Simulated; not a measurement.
# CH₆AlGaOSi: a spread of methods and bases, part 2 of 2

Gaussian basis; the settings change from run to run.

### Step 6. B2GP-PLYP/6-31G

Set apart from the defaults: finite nuclei, a point charge of 2.00 e beside it.

The input, in.yaml:

```yaml
crystal:
  periodic: [false, false, false]
  atoms:
    - {symbol: C, position_ang: [-0.596736, 1.185907, 1.803316]}
    - {symbol: Si, position_ang: [0.857620, 0.403056, 0.907185]}
    - {symbol: Al, position_ang: [0.170933, -0.737455, -1.161584]}
    - {symbol: O, position_ang: [0.910401, -1.398116, -2.548755]}
    - {symbol: Ga, position_ang: [-0.882422, -1.796015, -2.986143]}
    - {symbol: H, position_ang: [-1.344939, 0.434294, 2.063373]}
    - {symbol: H, position_ang: [-0.262538, 1.668041, 2.724609]}
    - {symbol: H, position_ang: [-1.079638, 1.941027, 1.179625]}
    - {symbol: H, position_ang: [1.520908, -0.602950, 1.787788]}
    - {symbol: H, position_ang: [1.878256, 1.438239, 0.572118]}
    - {symbol: H, position_ang: [-1.171837, -2.536039, -4.341542]}
basis:
  gaussian: {orbitals: 6-31G, nuclear_model: gaussian, point_charges: [{charge: 2.00, position_ang: [6.686, -0.268, 0.478]}]}
hamiltonian: {xc: {name: B2GP-PLYP}}
output: {forces: true}
```

Run with:

```sh
$ dft run in.yaml --threads 4 --pin off --events-out ev --progress --plain --max-ram 10444MiB
```

Standard output (excerpt; [...] marks lines left out):

```text
Functional definition: B2GP-PLYP
  name "B2GP-PLYP"
  cite "Karton, Tarnopolsky, Lamère, Schatz & Martin, J. Phys. Chem. A 112, 12868 (2008) doi:10.1021/jp801805p"
  cite "Becke, Phys. Rev. A 38, 3098 (1988) doi:10.1103/PhysRevA.38.3098"
  cite "Lee, Yang & Parr, Phys. Rev. B 37, 785 (1988) doi:10.1103/PhysRevB.37.785"
[...]
926 factors; integrals over basis functions are off by at most 5.7e-4 eV
[...]
mean field -69988.04324072 eV, -2572.0131494968 hartree, gradient 9.5e-6 eV, S^2 0.000000; 0 other end points of the search recorded, 0 dependent functions left out
21 core orbitals not correlated: weight in the atoms' cores, before any rotation towards them, 1.000 or more for the frozen orbitals, at most 0.000 for the correlated occupied ones
reference -69988.04338729 eV, -2572.0131548832 hartree; 18, 18 occupied and 46, 46 virtual orbitals, 926 factors
[...]
Atom 1 at     0.857620     0.403056     0.907185 Å, force    -0.063238    -0.395271    -0.545308 eV/Å
Atom 2 at     0.170933    -0.737455    -1.161584 Å, force    -1.102811     0.949312     1.893276 eV/Å
Atom 3 at     0.910401    -1.398116    -2.548755 Å, force     1.720095    -0.620568    -1.369947 eV/Å
Atom 4 at    -0.882422    -1.796015    -2.986143 Å, force    -0.659246    -0.484181    -0.822460 eV/Å
Atom 5 at    -1.344939     0.434294     2.063373 Å, force    -0.012129     0.003382     0.011760 eV/Å
Atom 6 at    -0.262538     1.668041     2.724609 Å, force    -0.074958     0.028167     0.035685 eV/Å
Atom 7 at    -1.079638     1.941027     1.179625 Å, force    -0.022922     0.013204     0.011327 eV/Å
Atom 8 at     1.520908    -0.602950     1.787788 Å, force     0.366604    -0.185000     0.262600 eV/Å
Atom 9 at     1.878256     1.438239     0.572118 Å, force     0.486459     0.270141     0.008268 eV/Å
Atom 10 at    -1.171837    -2.536039    -4.341542 Å, force    -0.065239     0.092109     0.192262 eV/Å
Dipole moment:    -0.977140     0.112898     0.188591 e Å
```

Wall time 3.8 s (4 threads of Intel Xeon Platinum 8488C, shared host).

Largest force 2.388 eV/Å, dipole 4.81 D.

### Step 7. rPW86-PBE/def2-TZVP

Set apart from the defaults: the search for lower states set to off.

in.yaml, as its differences from that of step 6:

```diff
@@ -15,4 +15,4 @@
 basis:
-  gaussian: {orbitals: 6-31G, nuclear_model: gaussian, point_charges: [{charge: 2.00, position_ang: [6.686, -0.268, 0.478]}]}
-hamiltonian: {xc: {name: B2GP-PLYP}}
-output: {forces: true}
+  gaussian: {orbitals: def2-TZVP}
+hamiltonian: {xc: {name: rPW86-PBE}}
+scf: {lower_state_search: off}
```

Launched as before.

Standard output (excerpt; [...] marks lines left out):

```text
Functional definition: rPW86-PBE
  name "rPW86-PBE"
  cite "Murray, Lee & Langreth, J. Chem. Theory Comput. 5, 2754 (2009) doi:10.1021/ct900365q"
  cite "Perdew, Burke & Ernzerhof, Phys. Rev. Lett. 77, 3865 (1996) doi:10.1103/PhysRevLett.77.3865"
  parent pbe
[...]
1474 factors; their error is unknown
[...]
mean field -70081.05584313 eV, -2575.4312995893 hartree, gradient 1.4e-6 eV, S^2 0.000000; 0 other end points of the search recorded, 0 dependent functions left out
reference -70081.05598483 eV, -2575.4313047966 hartree; 39, 39 occupied and 181, 181 virtual orbitals, 1474 factors
Total energy: -70081.05598483 eV, -2575.4313047966 hartree
Checks for a lower state left out: stability, starts, cluster_reference, orbital_swaps, neighbouring_geometries, increment
```

It took 2.9 s on 4 threads of Intel Xeon Platinum 8488C, shared host; peak memory 0.32 GiB.

### Step 8. wB97/def2-TZVPD

Set apart from the defaults: finite nuclei.

in.yaml, as its differences from that of step 7:

```diff
@@ -15,4 +15,4 @@
 basis:
-  gaussian: {orbitals: def2-TZVP}
-hamiltonian: {xc: {name: rPW86-PBE}}
-scf: {lower_state_search: off}
+  gaussian: {orbitals: def2-TZVPD, nuclear_model: gaussian}
+hamiltonian: {xc: {name: wB97}}
+output: {forces: true}
```

Same command.

Standard output (excerpt; [...] marks lines left out):

```text
Functional definition: wB97
  name "wB97"
  cite "Chai & Head-Gordon, J. Chem. Phys. 128, 084106 (2008) doi:10.1063/1.2834918"
  cite "Becke, J. Chem. Phys. 107, 8554 (1997) doi:10.1063/1.475007"
[...]
  # The coefficients of nought are those of the uniform gas.
[...]
      + integral(e_c_pw_opposite_spin*poly(b97_u_opposite, 1, cos1, cos2, cos3, cos4))
1579 factors; their error is unknown
722 factors; integrals over basis functions are off by at most 3.7e-5 eV
[...]
mean field -70039.90878119 eV, -2573.9191729533 hartree, gradient 8.6e-5 eV, S^2 0.000000; 0 other end points of the search recorded, 0 dependent functions left out
[...]
reference -70039.90876336 eV, -2573.9191722981 hartree; 39, 39 occupied and 232, 232 virtual orbitals, 1579 factors
Total energy: -70039.90876336 eV, -2573.9191722981 hartree
Atom 0 at    -0.596736     1.185907     1.803316 Å, force     0.072121    -0.024516    -0.022547 eV/Å
Atom 1 at     0.857620     0.403056     0.907185 Å, force     0.024185    -0.028365    -0.020198 eV/Å
Atom 2 at     0.170933    -0.737455    -1.161584 Å, force    -0.072077    -0.040020    -0.070061 eV/Å
Atom 3 at     0.910401    -1.398116    -2.548755 Å, force     0.074835    -0.012534    -0.035536 eV/Å
Atom 4 at    -0.882422    -1.796015    -2.986143 Å, force     0.047888    -0.013446    -0.033152 eV/Å
Atom 5 at    -1.344939     0.434294     2.063373 Å, force    -0.017670    -0.001690     0.012051 eV/Å
Atom 6 at    -0.262538     1.668041     2.724609 Å, force    -0.018518     0.007483     0.007813 eV/Å
Atom 7 at    -1.079638     1.941027     1.179625 Å, force    -0.014545     0.014847     0.001884 eV/Å
Atom 8 at     1.520908    -0.602950     1.787788 Å, force    -0.039543     0.052113    -0.049459 eV/Å
Atom 9 at     1.878256     1.438239     0.572118 Å, force    -0.062868    -0.060546     0.007862 eV/Å
Atom 10 at    -1.171837    -2.536039    -4.341542 Å, force     0.006193     0.106675     0.201342 eV/Å
Dipole moment:    -0.371266     0.261626     0.482313 e Å
```

It took 10 s on 4 threads of Intel Xeon Platinum 8488C, shared host; peak memory 0.84 GiB.

Largest force 0.228 eV/Å, dipole 3.18 D.

### Step 9. PBEsol/def2-TZVPD

This run has charge -1, multiplicity 2, atoms shaken by 0.15 Å, D4 dispersion.

The input, in.yaml:

```yaml
crystal:
  periodic: [false, false, false]
  atoms:
    - {symbol: C, position_ang: [-0.619298, 1.330852, 1.878340]}
    - {symbol: Si, position_ang: [0.992736, 0.407944, 0.727471]}
    - {symbol: Al, position_ang: [0.041150, -0.740557, -1.280284]}
    - {symbol: O, position_ang: [0.941790, -1.403235, -2.897021]}
    - {symbol: Ga, position_ang: [-0.714588, -1.826326, -3.015721]}
    - {symbol: H, position_ang: [-1.581997, 0.336422, 2.196468]}
    - {symbol: H, position_ang: [-0.156394, 1.537274, 2.621182]}
    - {symbol: H, position_ang: [-0.806037, 2.077250, 1.014151]}
    - {symbol: H, position_ang: [1.783023, -0.446955, 1.912398]}
    - {symbol: H, position_ang: [1.881614, 1.346483, 0.594720]}
    - {symbol: H, position_ang: [-1.131973, -2.578010, -4.252383]}
basis:
  gaussian: {orbitals: def2-TZVPD}
total_charge: -1
magnetization: {spin_polarized: true, initial_magnetization: 1}
hamiltonian: {xc: {name: PBEsol}, dispersion: d4}
```

Launched as before.

Standard output:

```text
Functional definition: PBEsol
  name "PBEsol"
  cite "Perdew et al., Phys. Rev. Lett. 100, 136406 (2008) doi:10.1103/PhysRevLett.100.136406"
  cite "Perdew, Burke & Ernzerhof, Phys. Rev. Lett. 77, 3865 (1996) doi:10.1103/PhysRevLett.77.3865"
  parent pbesol
  exchange = pbesol_x
  correlation = pbesol_c
1579 factors; their error is unknown
mean field evaluation 1: about -69924.4582 eV, gradient 5.4e1 eV
mean field evaluation 2: about -69776.9372 eV, gradient 1.5e2 eV
mean field evaluation 4: about -69935.3747 eV, gradient 7.3e0 eV
mean field evaluation 8: about -69935.6576 eV, gradient 1.5e0 eV
mean field evaluation 16: about -69935.6363 eV, gradient 5.7e-3 eV
mean field evaluation 32: about -69934.1682 eV, gradient 2.0e0 eV
mean field -69935.63633214 eV, -2570.0872311293 hartree, gradient 4.8e-5 eV, S^2 0.755555; 4 other end points of the search recorded, 0 dependent functions left out
reference -69935.63640884 eV, -2570.0872339480 hartree; 40, 39 occupied and 231, 232 virtual orbitals, 1579 factors
Total energy: -69935.74231885 eV, -2570.0911260689 hartree
```

Run time: 9 s. Hardware: 4 threads of Intel Xeon Platinum 8488C, shared host; peak memory 0.68 GiB.

⟨S²⟩ 0.756.

### Step 10. wB97X-V/pcseg-2

Set apart from the defaults: multiplicity 3, restricted open-shell orbitals, high accuracy.

The input, in.yaml:

```yaml
crystal:
  periodic: [false, false, false]
  atoms:
    - {symbol: C, position_ang: [-0.596736, 1.185907, 1.803316]}
    - {symbol: Si, position_ang: [0.857620, 0.403056, 0.907185]}
    - {symbol: Al, position_ang: [0.170933, -0.737455, -1.161584]}
    - {symbol: O, position_ang: [0.910401, -1.398116, -2.548755]}
    - {symbol: Ga, position_ang: [-0.882422, -1.796015, -2.986143]}
    - {symbol: H, position_ang: [-1.344939, 0.434294, 2.063373]}
    - {symbol: H, position_ang: [-0.262538, 1.668041, 2.724609]}
    - {symbol: H, position_ang: [-1.079638, 1.941027, 1.179625]}
    - {symbol: H, position_ang: [1.520908, -0.602950, 1.787788]}
    - {symbol: H, position_ang: [1.878256, 1.438239, 0.572118]}
    - {symbol: H, position_ang: [-1.171837, -2.536039, -4.341542]}
basis:
  gaussian: {orbitals: pcseg-2}
magnetization: {spin_polarized: false, initial_magnetization: 2}
hamiltonian: {xc: {name: wB97X-V}}
accuracy: high
output: {forces: true}
```

Launched as before.

Standard output (excerpt; [...] marks lines left out):

```text
Functional definition: wB97X-V
  name "wB97X-V"
  cite "Mardirossian & Head-Gordon, Phys. Chem. Chem. Phys. 16, 9904 (2014) doi:10.1039/C3CP54374A"
  cite "Becke, J. Chem. Phys. 107, 8554 (1997) doi:10.1063/1.475007"
  cite "Vydrov & Van Voorhis, J. Chem. Phys. 133, 244103 (2010) doi:10.1063/1.3521275"
[...]
      + integral(e_c_pw_opposite_spin*poly(b97_u_opposite, cos0, cos1)) + vv10(b, c)
4555 factors; integrals over basis functions are off by at most 1.6e-8 eV
642 factors; integrals over basis functions are off by at most 2.3e-9 eV
[...]
mean field -70027.78687105 eV, -2573.4737009723 hartree, gradient 4.2e-8 eV, S^2 2.000000; 4 other end points of the search recorded, 0 dependent functions left out
[...]
reference -70027.78687104 eV, -2573.4737009721 hartree; 40, 38 occupied and 215, 217 virtual orbitals, 4555 factors
Total energy: -70027.78687104 eV, -2573.4737009721 hartree
[...]
Atom 1 at     0.857620     0.403056     0.907185 Å, force    -0.126098    -0.040359     0.107099 eV/Å
Atom 2 at     0.170933    -0.737455    -1.161584 Å, force     0.509681     0.424394     0.633521 eV/Å
Atom 3 at     0.910401    -1.398116    -2.548755 Å, force    -0.347902    -0.037216     0.007912 eV/Å
Atom 4 at    -0.882422    -1.796015    -2.986143 Å, force     0.449921    -0.515800    -1.051035 eV/Å
Atom 5 at    -1.344939     0.434294     2.063373 Å, force    -0.002669    -0.006055     0.017724 eV/Å
Atom 6 at    -0.262538     1.668041     2.724609 Å, force     0.005310    -0.003045     0.008611 eV/Å
Atom 7 at    -1.079638     1.941027     1.179625 Å, force     0.003275     0.009696    -0.001459 eV/Å
Atom 8 at     1.520908    -0.602950     1.787788 Å, force    -0.043808     0.053225    -0.089987 eV/Å
Atom 9 at     1.878256     1.438239     0.572118 Å, force    -0.082003    -0.103106    -0.077124 eV/Å
Atom 10 at    -1.171837    -2.536039    -4.341542 Å, force    -0.361606     0.223186     0.480413 eV/Å
Dipole moment:    -0.370843     0.272905     0.511963 e Å
```

Run time: 2.3 min. Hardware: 4 threads of Intel Xeon Platinum 8488C, shared host; peak memory 3 GiB.

Largest force 1.254 eV/Å, dipole 3.31 D.

### Step 11. All runs side by side

```csv
level,charge,multiplicity,geometry,functions,energy (eV),time
PBE0/aug-pcseg-2,1,2,relaxed,389,-70453.854,22 s
B97/6-31G,0,1,scaled,85,-70015.548,3.4 s
RPBE/aug-cc-pVTZ,0,1,relaxed,389,-70034.619,6 s
revPBE/cc-pVTZ-DK,0,1,shaken,255,-70573.193,24 s
B2GP-PLYP/6-31G,0,1,"relaxed, point charge",85,-69994.124,3.8 s
rPW86-PBE/def2-TZVP,0,1,relaxed,220,-70081.056,2.9 s
wB97/def2-TZVPD,0,1,relaxed,271,-70039.909,10 s
PBEsol/def2-TZVPD,-1,2,shaken,271,-69935.742,9 s
wB97X-V/pcseg-2,0,3,relaxed,255,-70027.787,2.3 min
```

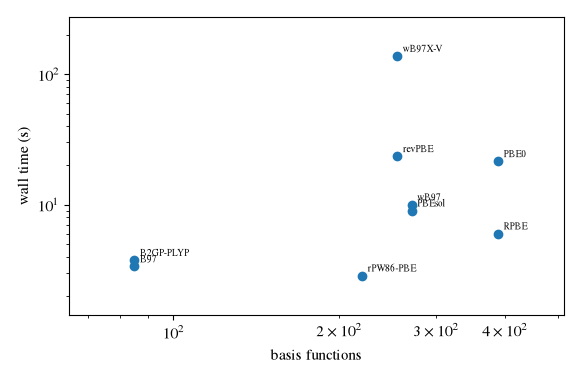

Wall time against the number of basis functions (shared host).

### Step 12. Outcome

The summary covers parts 1 to 2.

| quantity | value |
| --- | --- |
| runs | 9 |
| quickest | rPW86-PBE/def2-TZVP, 2.9 s |
| slowest | wB97X-V/pcseg-2, 2.3 min |
| spread of total energies, same state and geometry | 46.4 eV |

What this shows: wB97X-V/pcseg-2 took 48 times as long as rPW86-PBE/def2-TZVP. The jobs differ in tasks and options as well as level. The totals spread over 46 eV; they can't be compared across methods or bases. At the PBE0-D4/def2-TZVP geometry and in the same state, the sound runs without point charges leave forces up to 0.23 eV/Å (wB97/def2-TZVPD), against 13.8 eV/Å where the atoms were moved.
